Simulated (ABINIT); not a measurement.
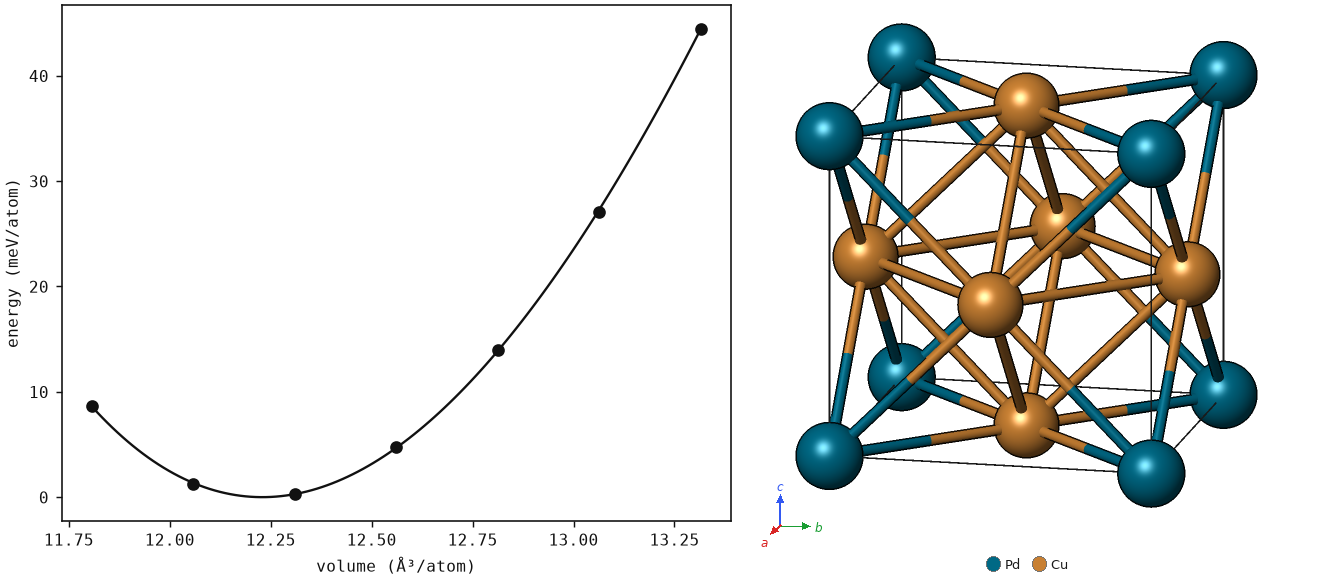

Calculation (ABINIT 10.8.3): plane-wave DFT, no spin polarisation; energies at scaled volumes of the given cell, shape and fractions fixed, counted from the fit's minimum, third-order Birch-Murnaghan fit. Level: PBEsol.

- k mesh: 7×7×7
- occupations: Fermi–Dirac
- smearing width: 0.05 eV
- potentials: JTH PAW PBE v2.0
- wave cutoff: 707.5 eV
- program settings: ecut fine grid 1306.15 eV

Cell as given: a = 3.690 Å, b = 3.690 Å, c = 3.690 Å, α = 90.00°, β = 90.00°, γ = 90.00°; 4 atoms.

**Figure.** Energy against volume for Cu₃Pd, space group Pm-3m (No. 221). The conventional cell is drawn beside the plot.

A third-order Birch–Murnaghan fit gives V0 = 12.23 Å³/atom, B0 = 176 GPa and B′ = 5.2. The energy is 8.62 meV/atom at volume 11.81 Å³/atom and 44.47 meV/atom at 13.31 Å³/atom; the lowest computed point is at volume 12.31 Å³/atom (0.27 meV/atom).

Keep in mind: pressures at fixed basis lie under the slope of the energies.

Time and hardware: the PBEsol equation of state behind this (4 atoms in its input) needed 18 min of wall time on one thread of Arm Neoverse V1. Launch command: `abinit run.abi > log 2>&1`. The host was shared, so the time is rough.
